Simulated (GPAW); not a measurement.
# Refractive index and extinction of KI

KI, cubic, space group Fm3̄m (No. 225); a = 7.066 Å. GPAW computed the response with PBE, in the random-phase approximation with local fields, on a mesh of 9 × 9 × 9 k-points, with Lorentzian lines of 0.30 eV full width, widened afterwards by a Gaussian of 0.51 eV to dampen the ripples of the k-mesh. The curves follow from the dielectric function.

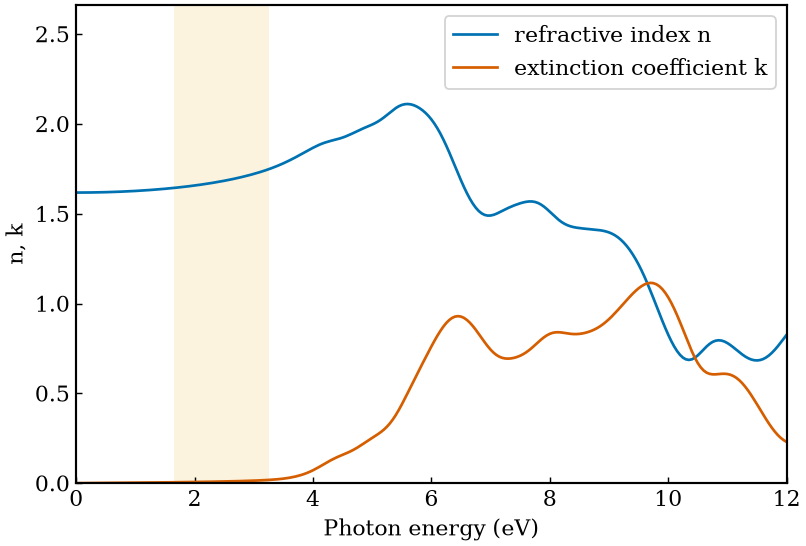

Far below the gap n is 1.62, and at 3 eV it has grown to 1.72. The smallest vertical gap on the mesh is 3.98 eV. n is largest at 5.6 eV, with 2.11. k, which sets how fast the wave dies away, is largest at 9.7 eV (1.11). Visible light is shaded. All of it lies below the calculated gap, so a perfect crystal would be colourless at this level.

Small bumps, above all near the onset, can be left over from the k-mesh. Excitons, which would raise the index near the gap, are left out. PBE as a rule gives too small a gap, and with it too large a refractive index. Spin–orbit coupling, sizeable for I, isn't included.

Wall times in the study that this comes from, which may hold more runs than are used here (GPAW, PBE, KI, 2 atoms, cutoff 500 eV), all on 1 thread of Arm Neoverse V2, shared host:

| run | k-mesh | local-field cutoff | wall time |
| --- | --- | --- | --- |
| SCF | 6×6×6 | – | 6.3 s |
| states at fixed density | 9×9×9 | – | 94 s |
| dielectric function | 9×9×9 | 50 eV | 13 s |

Each time is that of one step. Some steps read the files of earlier runs, which need not all be listed here.
